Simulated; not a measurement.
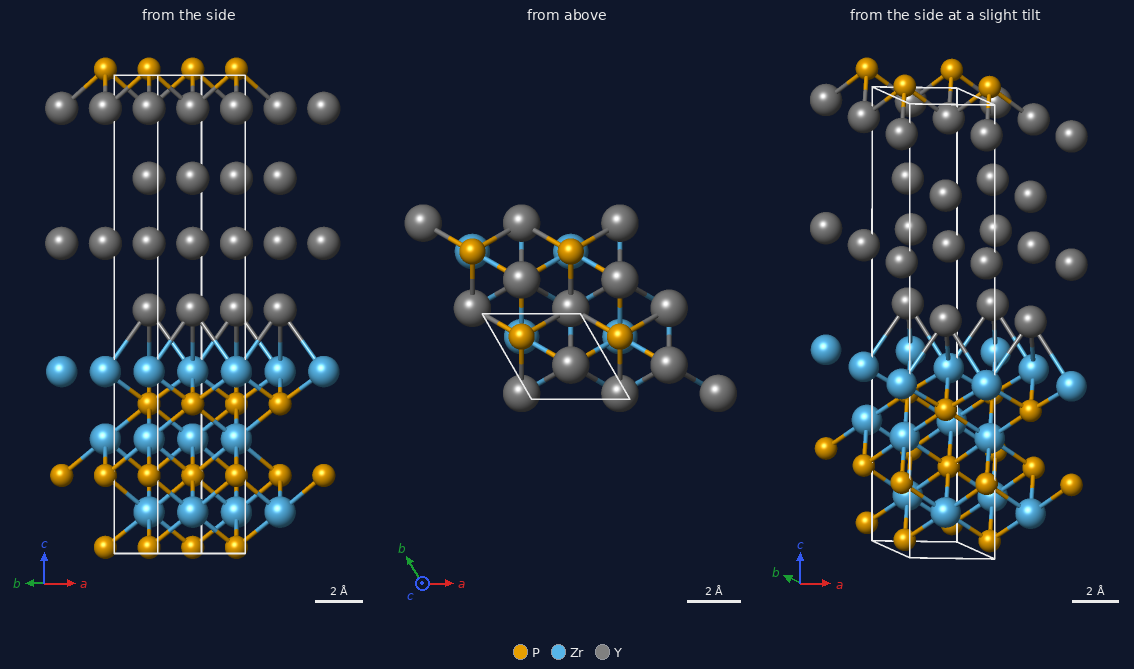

A ball-and-stick picture of a periodic stack of two materials, seen from the side, from above and from the side at a slight tilt; the box is the simulation cell in a reduced setting, and 2×2 cells are drawn in the plane (a layer on the cell's face shows at both ends).

> Identify both sides of the interface and their planes.

ZrP (1 1 1) (Fm-3m, 6 atoms) and Y (0 0 1) (P6_3/mmc, 4 atoms).

> Give the in-plane cell and the period of the stack.

The in-plane vectors are 3.74 and 3.74 Å long, those of ZrP, to which Y is strained; the stack repeats after 20.5 Å.

The atoms and the stacking vector were relaxed with DFT PBE, scalar-relativistic, plane waves, PAW, the in-plane cell held. The two parents, named as they started, are listed structures, not always the stable forms, and thin layers can change their stacking on relaxation.

Timing: the PBE cell relaxation behind this (10 atoms in its input) took 7.8 min (wall time) on 2 threads (processor not recorded). The program was a development build.
